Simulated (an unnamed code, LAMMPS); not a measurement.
# Amorphous TiO2 at 3.19 g/cm^3 (84 atoms), relaxed: mesh and functional compared

Which bonds does the relaxation leave, and how do the Kohn-Sham gap, forces and pressure change with k-mesh and functional?

Calculated with the unnamed code: Kohn-Sham DFT, PBE, PAW (set soft_2), plane waves; cutoff 420 eV, Γ point, fermi-dirac smearing of 0.025 eV.

**The cell**

Density at the start: 3.20 g/cm³. The cell holds 84 atoms: 28 Ti and 56 O. Its edges and angles: a = 10.514 Å, b = 10.514 Å, c = 10.514 Å, α = 90.0°, β = 90.0°, γ = 90.0°. 84 atoms (28 Ti, 56 O) placed at random at 3.19 g/cm³, melted at 5000 K for 10 ps at fixed volume with the Morse and Coulomb pair potential with partial charges (Pedone, Malavasi, Menziani, Cormack and Segre, J. Phys. Chem. B 110, 11780 (2006)). Quenched from 5000 K to 300 K at 50 K/ps and fixed volume, held 5 ps, then minimised at fixed cell.

The atoms were relaxed with PBE. The walk converged after 14 steps, with a largest force component of 0.0340 eV/Å; it began at an r.m.s. force component of 0.61 eV/Å. The energy fell by 48.9 meV an atom.

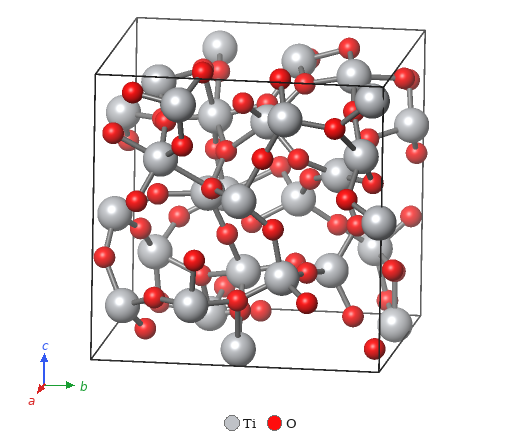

The relaxed cell. Bonds to atoms that aren't drawn are left out. Some periodic images of atoms are drawn too.

The input of the reference single point:

```yaml
crystal:
  lattice:
    - [10.5139, 0.0, 0.0]
    - [0.0, 10.5139, 0.0]
    - [0.0, 0.0, 10.5139]
  atoms:
    - { symbol: Ti, position: [0.28929, 0.60558, 0.93142] }
    - { symbol: Ti, position: [0.09105, 0.85173, 0.24681] }
    - { symbol: Ti, position: [0.3124, 0.12004, 0.24668] }
    - { symbol: Ti, position: [0.98857, 0.99047, 0.52091] }
    [... 78 atom lines left out ...]
    - { symbol: O, position: [0.92336, 0.29402, 0.7471] }
    - { symbol: O, position: [0.38114, 0.86311, 0.68851] }
kpoints:
  mp_grid: { grid: [1, 1, 1] }
hamiltonian:
  xc: pbe
scf:
  occupations: { method: fermi_dirac, width: 0.025 }
output:
  forces: true
  stress: true
  populations: true
  dos:
    method: { smearing: { sigma: 0.08 } }
    de: 0.05
    projected: { site_lists: { O: [O], Ti: [Ti] } }
  eigenvalues: true
  write_density: true
  write_potential: true
  volumetric_format: npy
```

**Bonds after relaxation**

Bonds by pair of elements; cutoffs follow the first minimum of g(r), held within bounds set by covalent radii, and pairs that aren't listed don't count as bonded:

| pair A-B | cutoff (Å) | bonds | mean length (Å) | spread (Å) | shortest (Å) | B about A | A about B |
| --- | --- | --- | --- | --- | --- | --- | --- |
| O-Ti | 2.73 | 139 | 1.94 | 0.176 | 1.73 | 2.48 | 4.96 |

How many atoms have how many bonded neighbours:

| element | mean | 2 | 3 | 4 | 5 | 6 |
| --- | --- | --- | --- | --- | --- | --- |
| O | 2.48 | 30 | 25 | 1 | 0 | 0 |
| Ti | 4.96 | 0 | 0 | 7 | 15 | 6 |

**Levels of theory**

Single points at the relaxed geometry:

| functional | k-mesh | Kohn-Sham gap (eV) | pressure (GPa) | r.m.s. force component (eV/Å) | SCF cycles | time |
| --- | --- | --- | --- | --- | --- | --- |
| PBE | 1×1×1 | 2.793 | 0.05 | 0.010 | 13 | 20 s |
| PBE | 2×2×2 | 2.785 | 0.04 | 0.019 | 13 | 3 min |
| HSE06 | 1×1×1 | 4.304 | -5.57 | 0.184 | 29 | 6.3 min |
| r2SCAN | 1×1×1 | 3.140 | -3.66 | 0.063 | 13 | 49 s |
| PBEsol | 1×1×1 | 2.769 | -4.43 | 0.074 | 14 | 20 s |

The gap is that between the highest filled and lowest empty Kohn-Sham level on the run's k-points. Cutoffs: 420 eV for PBE, HSE06 and PBEsol; 500 eV for r2SCAN. Times come from shared hosts and are rough.

**Findings**

By these cutoffs 54 % of O atoms have 2 and 54 % of Ti atoms have 5 neighbours. The Kohn-Sham gap is 2.79 eV with PBE on the 1×1×1 mesh and 2.79 eV on 2×2×2. On the 1×1×1 mesh HSE06 changes the gap by +1.51 eV against PBE. Carrying that shift over to the 2×2×2 mesh gives 2.79 + 1.51 = 4.30 eV, an estimate that takes the shift to be alike at all k-points. On the reference's mesh the gap changes with r2SCAN by +0.35 eV and PBEsol by -0.02 eV. Against the reference the pressure changes with HSE06 by -5.6 GPa, r2SCAN by -3.7 GPa and PBEsol by -4.5 GPa; a negative change means a smaller volume than PBE would take. The denser mesh moves the energy by -0.5 meV/atom and the pressure by -0.01 GPa.

Limits: All single points share the geometry relaxed with PBE. The density was set when the cell was made, as one point of a scan, and needn't be that of the real material. One sample; tail or defect levels can set the gap of a disordered cell. The quench rate of 50 K/ps is many orders above laboratory rates, so the cell is likely richer in defects and strain than a real sample. The network of bonds at the start is that of the classical potential that made the cell, and needn't be the one that DFT or experiment would give. In some runs the program notes that it cut back its work space to fit the memory limit, the exchange threshold is loose for the stress and the SCF threshold is loose for the stress.

Measured cost of this study's runs, whether or not they are used above (TiO2, 84 atoms), on shared hosts:

| program | run | level | k-mesh | cutoff | hardware | wall time |
| --- | --- | --- | --- | --- | --- | --- |
| unnamed code | SCF | PBE | 1×1×1 | 420 eV | 4 threads of Arm Neoverse V2 | 13 s |
| unnamed code | relaxation of atoms | PBE | 1×1×1 | 420 eV | 4 threads of Arm Neoverse V2 | 2.4 min |
| unnamed code | SCF and DOS | PBE | 1×1×1 | 420 eV | 4 threads of Arm Neoverse V2 | 20 s |
| unnamed code | SCF and DOS | PBE | 2×2×2 | 420 eV | 4 threads of Arm Neoverse V2 | 3 min |
| unnamed code | SCF and DOS | HSE06 | 1×1×1 | 420 eV | 4 threads of Arm Neoverse V2 | 6.3 min |
| unnamed code | SCF and DOS | r2SCAN | 1×1×1 | 500 eV | 4 threads of Arm Neoverse V2 | 49 s |
| unnamed code | SCF and DOS | PBEsol | 1×1×1 | 420 eV | 4 threads of Arm Neoverse V2 | 20 s |

[Logs are printed without paths, hosts, clocks, repeated set-up lines and the standing remarks that a program may print on its own settings, such as how far it seeks lower states.]

[Hosts, paths, dates, database ids (printed as entryN), source tags and the programs' standing remarks are cut or masked in the printed files.]
